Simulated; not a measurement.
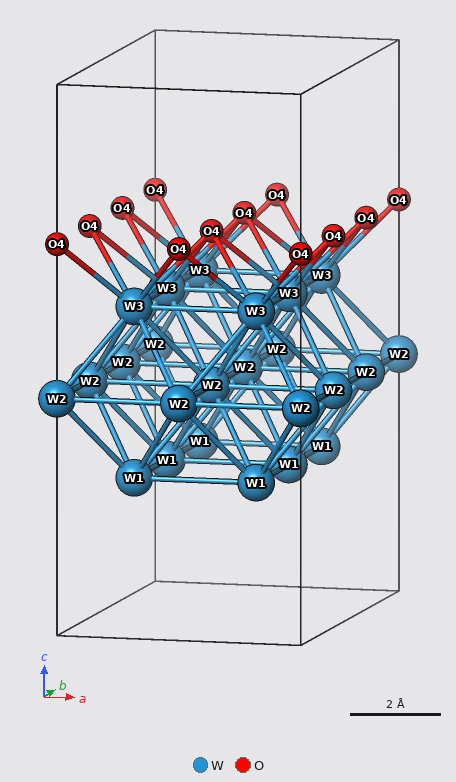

Figure 1. The structure (ball-and-stick view of the 2 × 3 repeat of the cell, with the vacuum cut short, seen slightly off an axis; atoms are numbered from 1 in the order of the input). An atom can appear more than once, as a periodic image. Near neighbours in the periodic cell (some may lie outside the picture): W has 8 W at 2.77 to 2.81 Å; W has 12 W at 2.77 to 2.81 Å; W has 4 O at 2.52 Å and 8 W at 2.77 to 2.81 Å; O has 4 W at 2.52 Å.

**W₃O: single-point calculation (part 1 of 2)**

- system: W₃O (slab, 4 atoms in the cell)
- method: DFT LDA, scalar-relativistic, plane waves, PAW, PAW set soft_1, spin-polarised

The structure derives from an entry of the Crystallography Open Database. Figures and captions count atoms from 1; the log counts them from 0 in places.

### The input
```yaml
crystal:
  lattice:
    - [2.809305238, 0.0, 0.0]
    - [0.0, 2.809305238, 0.0]
    - [0.0, 0.0, 20.8572597453]
  atoms:
    - { symbol: W, position: [0.5, 0.5, 0.1917797471] }
    - { symbol: W, position: [0.0, 0.0, 0.284244787] }
    - { symbol: W, position: [0.5, 0.5, 0.3767158218] }
    - { symbol: O, position: [1.0, 1.0, 0.4510304738], spin: 2.0 }
basis:
  ecutwfc: 420
kpoints:
  mp_grid: { grid: [9, 9, 1] }
hamiltonian:
  xc: lda
  pseudopotentials: { kind: paw, paw: { folder: soft_1 } }
scf:
  occupations: { method: gaussian, width: 0.1 }
output:
  forces: true
  eigenvalues: true
  populations: true
  write_density: true
  write_potential: true
  elf: true
  volumetric_format: npy
magnetization:
  spin_polarized: true
efield:
  axis: 3
  dipole_correction: true
  ramp_width: 0.04
```

Machine: 1 thread of Intel Xeon (Sapphire Rapids), 32 GiB of memory available, shared host.

Run as:
```bash
dft run input.yaml --threads 1 --pin off --max-ram 3072MiB --backend cpu --events-out ev --progress --plain --runs-dir out
```

### Output
```
Warning: [file] the record states the generating functional pbe (its physics header spells it `PBE`), which answers neither for hamiltonian.xc's functional nor for the lda family's — results may be inconsistent (PPs are generated against a specific XC)
Warning: [file] the record states the generating functional pbe (its physics header spells it `PBE`), which answers neither for hamiltonian.xc's functional nor for the lda family's — results may be inconsistent (PPs are generated against a specific XC)
Engine: dft, x86_64-unknown-linux-gnu
Pseudopotentials: kind: paw
Pseudopotential: W, paw, valence charge 14, recommended cutoff 420 eV (normal), [file]
Pseudopotential: O, paw, valence charge 6, recommended cutoff 420 eV (normal), [file]
Functional definition: SPW92
  exchange = slater_x
  correlation = pw_c
Crystal: 4 atoms, lattice volume = 164.610 Å³
Basis set: ecut = 420 eV, 3249 PW (Γ)
Bands: 30, of which v1, the nominal top of the filled ones, is band 24 counted from 1 (23 counted from 0)
Symmetry: 8 space group operations
k-points: 15 of 81
Non-local potential: W, projectors of the file, l = 0: 3, l = 1: 2, l = 2: 2, l = 3: 1
Non-local potential: O, projectors of the file, l = 0: 2, l = 1: 2, l = 2: 1
PAW form: soft (Blöchl's): semilocal exchange-correlation on the pseudo side does not see the compensation charge
PAW frozen core: W, regenerated for the run's functional, and the local potential with it (the file was generated under x = pbe(κ = 0.804, μ = 0.2195149727645171), c = pbe(β = 0.06672455060314922))
PAW frozen core: O, regenerated for the run's functional, and the local potential with it (the file was generated under x = pbe(κ = 0.804, μ = 0.2195149727645171), c = pbe(β = 0.06672455060314922))
PAW one-centre angular grid: W, 590 points (default); XC on 64 Gauss nodes
PAW one-centre angular grid: O, 110 points (default); XC on 64 Gauss nodes
Initial density: superposition of atomic densities (neutral atoms: chi_scale 0, normalization atom)
Starting moments: Σ|m| = 2 μB on 1 of 4 sites
Initial wavefunctions: pseudopotential atomic-orbital guess
Functional: x = slater, c = lda
SCF iter   1: F=—  HF=-30943.576353 eV  |F-HF|=—  |Δ(HF+E_count)|=         —  Δρ=4.85e-2 (↑3.82e-2 ↓4.85e-2)  dr2=2.27e1  dr2_m=1.94e0  M=0.268 μB ∫|m|=0.564 μB  β_m=0.35  ethr=3.10e-3  p=0.000 e·Å  D=2.78e-7 V/Å  ΔV_dip=-0.00 eV  dr2_dipole=2.63e0  V_vac-E_F(+/−)=7.67/7.67 eV  ⟨swp⟩=7.9  Hψ=4604  notcnv=0
Mixer restart at iter 1: flushing history
efield: sawtooth ramp at fractional position 0.8014 (placed from the atoms, in the widest stretch of the axis that holds none; the zero of the levels goes with the place), width 0.0400; the density the first Hamiltonian is built on has a dipole p = 0.000 e·Å; the dipole correction subtracts the counter field D = 2.78e-7 V/Å, which shifts the + side's vacuum level by -0.00 eV against the − side's; the planar-averaged density in the ramp window peaks in size at 4.8e-7 e/Å³
preconditioner: auto → LDOS  [metal: Δε(μ)=0.054 eV  Ē_g=6.284 eV  σ=0.100 eV  W_gap=0.29  n_scr=14 (ndim 8)  ℏωp=14.2 eV  f_vac=0.580  D(μ)=3.92/eV (n_scr^D=12)]
spin=Collinear: LDOS preconditioning applied to the charge; magnetization (m = ρ↑ − ρ↓) channel mixes plain (no charge-response kernel on spin).
SCF iter   2: F=—  HF=-30942.177879 eV  |F-HF|=—  |Δ(HF+E_count)|=    1.40e0  Δρ=3.03e-2 (↑2.77e-2 ↓3.03e-2)  dr2=1.03e1  dr2_m=9.43e-1  M=0.350 μB ∫|m|=0.580 μB  β_m=0.52  ethr=3.10e-3  p=-0.038 e·Å  D=-4.22e-2 V/Å  ΔV_dip=0.88 eV  dr2_dipole=2.27e0  V_vac-E_F(+/−)=7.66/6.78 eV  ⟨swp⟩=3.0  Hψ=1692  notcnv=0  defer=30
density mixer auto → msr1: a metal under ldos (density of states about μ 2.09 of a free-electron gas's, 14 screened modes)
SCF iter   3: F=—  HF=-30941.401728 eV  |F-HF|=—  |Δ(HF+E_count)|=   7.76e-1  Δρ=9.55e-3 (↑9.55e-3 ↓9.00e-3)  dr2=1.15e0  dr2_m=8.79e-2  M=0.318 μB ∫|m|=0.445 μB  β_m=0.71  ethr=3.10e-3  p=-0.121 e·Å  D=-1.33e-1 V/Å  ΔV_dip=2.78 eV  dr2_dipole=3.48e-1  V_vac-E_F(+/−)=7.84/5.06 eV  ⟨swp⟩=3.7  Hψ=1946  notcnv=0  defer=30
SCF iter   4: F=—  HF=-30941.339025 eV  |F-HF|=—  |Δ(HF+E_count)|=   6.27e-2  Δρ=2.17e-3 (↑2.17e-3 ↓2.11e-3)  dr2=3.28e-2  dr2_m=1.93e-3  M=0.413 μB ∫|m|=0.482 μB  β_m=0.69  ethr=2.40e-3  p=-0.136 e·Å  D=-1.49e-1 V/Å  ΔV_dip=3.11 eV  dr2_dipole=3.38e-3  V_vac-E_F(+/−)=8.09/4.97 eV  ⟨swp⟩=2.0  Hψ=1211  notcnv=0  defer=24
SCF iter   5: F=—  HF=-30941.336417 eV  |F-HF|=—  |Δ(HF+E_count)|=   2.61e-3  Δρ=1.25e-3 (↑9.08e-4 ↓1.25e-3)  dr2=1.11e-2  dr2_m=6.68e-4  M=0.458 μB ∫|m|=0.509 μB  β_m=0.85  ethr=6.84e-5  p=-0.144 e·Å  D=-1.59e-1 V/Å  ΔV_dip=3.31 eV  dr2_dipole=9.21e-5  V_vac-E_F(+/−)=8.19/4.88 eV  ⟨swp⟩=2.3  Hψ=1358  notcnv=0  defer=26
SCF iter   6: F=—  HF=-30941.337597 eV  |F-HF|=—  |Δ(HF+E_count)|=   1.18e-3  Δρ=5.71e-4 (↑4.69e-4 ↓5.71e-4)  dr2=3.45e-3  dr2_m=1.58e-4  M=0.525 μB ∫|m|=0.566 μB  β_m=0.77  ethr=2.32e-5  p=-0.148 e·Å  D=-1.62e-1 V/Å  ΔV_dip=3.39 eV  dr2_dipole=1.56e-4  V_vac-E_F(+/−)=8.25/4.87 eV  ⟨swp⟩=2.3  Hψ=1243  notcnv=0  defer=26
SCF iter   7: F=—  HF=-30941.337562 eV  |F-HF|=—  |Δ(HF+E_count)|=   3.51e-5  Δρ=3.28e-4 (↑2.40e-4 ↓3.28e-4)  dr2=1.05e-3  dr2_m=7.70e-5  M=0.564 μB ∫|m|=0.600 μB  β_m=0.88  ethr=7.18e-6  p=-0.149 e·Å  D=-1.64e-1 V/Å  ΔV_dip=3.42 eV  dr2_dipole=4.27e-5  V_vac-E_F(+/−)=8.28/4.86 eV  ⟨swp⟩=2.1  Hψ=1249  notcnv=0  defer=26
SCF iter   8: F=—  HF=-30941.337622 eV  |F-HF|=—  |Δ(HF+E_count)|=   6.05e-5  Δρ=2.31e-4 (↑2.05e-4 ↓2.31e-4)  dr2=2.16e-4  dr2_m=5.85e-5  M=0.596 μB ∫|m|=0.632 μB  β_m=0.94  ethr=2.20e-6  p=-0.149 e·Å  D=-1.64e-1 V/Å  ΔV_dip=3.42 eV  dr2_dipole=3.55e-6  V_vac-E_F(+/−)=8.30/4.87 eV  ⟨swp⟩=2.1  Hψ=1215  notcnv=0  defer=26
SCF iter   9: F=—  HF=-30941.337685 eV  |F-HF|=—  |Δ(HF+E_count)|=   6.24e-5  Δρ=1.84e-4 (↑1.84e-4 ↓1.24e-4)  dr2=2.16e-4  dr2_m=1.99e-5  M=0.618 μB ∫|m|=0.653 μB  β_m=0.91  ethr=4.49e-7  p=-0.150 e·Å  D=-1.64e-1 V/Å  ΔV_dip=3.43 eV  dr2_dipole=4.17e-6  V_vac-E_F(+/−)=8.30/4.87 eV  ⟨swp⟩=2.7  Hψ=1563  notcnv=0  defer=26
SCF iter  10: F=—  HF=-30941.337688 eV  |F-HF|=—  |Δ(HF+E_count)|=   3.25e-6  Δρ=5.99e-5 (↑5.99e-5 ↓5.36e-5)  dr2=5.50e-5  dr2_m=2.57e-6  M=0.635 μB ∫|m|=0.670 μB  β_m=0.86  ethr=4.49e-7  p=-0.150 e·Å  D=-1.65e-1 V/Å  ΔV_dip=3.43 eV  dr2_dipole=2.45e-6  V_vac-E_F(+/−)=8.30/4.86 eV  ⟨swp⟩=1.9  Hψ=1113  notcnv=0  defer=26
SCF iter  11: F=—  HF=-30941.337690 eV  |F-HF|=—  |Δ(HF+E_count)|=   1.74e-6  Δρ=2.34e-5 (↑2.34e-5 ↓2.12e-5)  dr2=1.63e-6  dr2_m=3.97e-7  M=0.640 μB ∫|m|=0.675 μB  β_m=0.83  ethr=1.15e-7  p=-0.150 e·Å  D=-1.64e-1 V/Å  ΔV_dip=3.43 eV  dr2_dipole=1.19e-8  V_vac-E_F(+/−)=8.29/4.86 eV  ⟨swp⟩=2.2  Hψ=1189  notcnv=0  defer=26
SCF iter  12: F=—  HF=-30941.337691 eV  |F-HF|=—  |Δ(HF+E_count)|=   9.55e-7  Δρ=9.41e-6 (↑9.08e-6 ↓9.41e-6)  dr2=2.89e-7  dr2_m=9.81e-8  M=0.643 μB ∫|m|=0.677 μB  β_m=0.91  ethr=3.39e-9  p=-0.150 e·Å  D=-1.64e-1 V/Å  ΔV_dip=3.43 eV  dr2_dipole=2.06e-8  V_vac-E_F(+/−)=8.29/4.86 eV  ⟨swp⟩=2.9  Hψ=1724  notcnv=0  defer=26
SCF iter  13: F=—  HF=-30941.337691 eV  |F-HF|=—  |Δ(HF+E_count)|=   2.43e-7  Δρ=3.12e-6 (↑3.08e-6 ↓3.12e-6)  dr2=5.37e-8  dr2_m=9.92e-9  M=0.644 μB ∫|m|=0.678 μB  β_m=0.93  ethr=6.02e-10  p=-0.150 e·Å  D=-1.64e-1 V/Å  ΔV_dip=3.43 eV  dr2_dipole=7.23e-9  V_vac-E_F(+/−)=8.29/4.86 eV  ⟨swp⟩=3.0  Hψ=1714  notcnv=0  defer=26
SCF iter  14: F=—  HF=-30941.337691 eV  |F-HF|=—  |Δ(HF+E_count)|=   3.28e-8  Δρ=1.22e-6 (↑1.22e-6 ↓1.10e-6)  dr2=1.32e-8  dr2_m=5.75e-10  M=0.644 μB ∫|m|=0.679 μB  β_m=0.87  ethr=1.12e-10  p=-0.150 e·Å  D=-1.64e-1 V/Å  ΔV_dip=3.43 eV  dr2_dipole=2.58e-10  V_vac-E_F(+/−)=8.29/4.86 eV  ⟨swp⟩=2.2  Hψ=1553  notcnv=0  defer=26
iter 15 did not close the SCF: its close was put off for the exchange–correlation potential of the local minority spin (scf_convergence_deferred on its scf_iter line)
SCF iter  15: F=-30941.337691 eV  HF=-30941.337691 eV  |F-HF|=3.25e-9  |Δ(HF+E_count)|=   3.46e-9  Δρ=7.06e-7 (↑4.06e-7 ↓7.06e-7)  dr2=4.01e-9  dr2_m=6.03e-11  M=0.644 μB ∫|m|=0.679 μB  β_m=0.79  ethr=2.75e-11  p=-0.150 e·Å  D=-1.64e-1 V/Å  ΔV_dip=3.43 eV  dr2_dipole=6.02e-11  V_vac-E_F(+/−)=8.29/4.86 eV  ⟨swp⟩=13.3  Hψ=7269  notcnv=0
iter 16 met the thresholds in force, and the SCF goes on: an eigenvalue changes by 1.77 meV, over its tolerance of 1.00 meV (output.eigenvalues, Limitations)
SCF iter  16: F=-30941.337691 eV  HF=-30941.337691 eV  |F-HF|=1.16e-10  |Δ(HF+E_count)|=  1.20e-10  Δρ=1.87e-7 (↑1.43e-7 ↓1.87e-7)  dr2=3.71e-10  dr2_m=1.80e-11  M=0.644 μB ∫|m|=0.679 μB  β_m=0.89  ethr=8.36e-12  p=-0.150 e·Å  D=-1.64e-1 V/Å  ΔV_dip=3.43 eV  dr2_dipole=2.57e-11  V_vac-E_F(+/−)=8.29/4.86 eV  ⟨swp⟩=6.9  Hψ=5355  notcnv=0
SCF iter  17: F=-30941.337691 eV  HF=-30941.337691 eV  |F-HF|=2.91e-11  |Δ(HF+E_count)|=  1.60e-10  Δρ=9.52e-8 (↑8.19e-8 ↓9.52e-8)  dr2=6.52e-11  dr2_m=7.01e-12  M=0.644 μB ∫|m|=0.679 μB  ethr=1.00e-12  p=-0.150 e·Å  D=-1.64e-1 V/Å  ΔV_dip=3.43 eV  dr2_dipole=3.27e-12  V_vac-E_F(+/−)=8.29/4.86 eV  ⟨swp⟩=6.1  Hψ=4669  notcnv=0
SCF 1 converged in 17 iterations: F = -30941.337691 eV  dr2 = 6.52e-11
  greatest PAW one-centre occupation: 0.999 electrons in one spin orbital (limit 2), on the W atom at site 1 (counted from 0), in its partial waves of l = 0
```

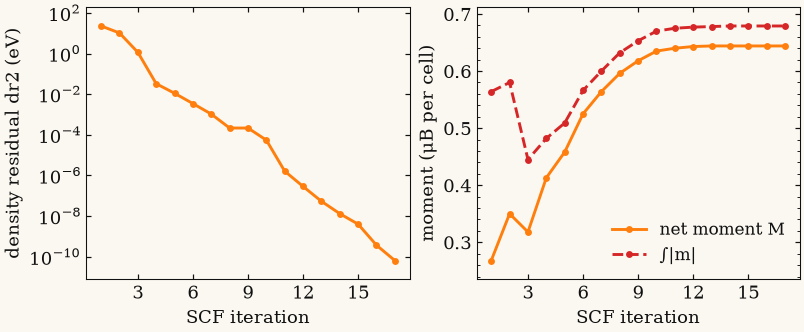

Figure 2. Convergence of the self-consistent field: density residual dr2 and magnetic moment against the SCF iteration. The residual falls almost steadily, with no more than small rises. The net moment goes from 0.3 to 0.6 μB per cell.

Timing: the LDA single point behind this (4 atoms in its input) needed 28 s on one thread of Intel Xeon Platinum 8488C (Sapphire Rapids). The machine was shared, and the program was a development build.
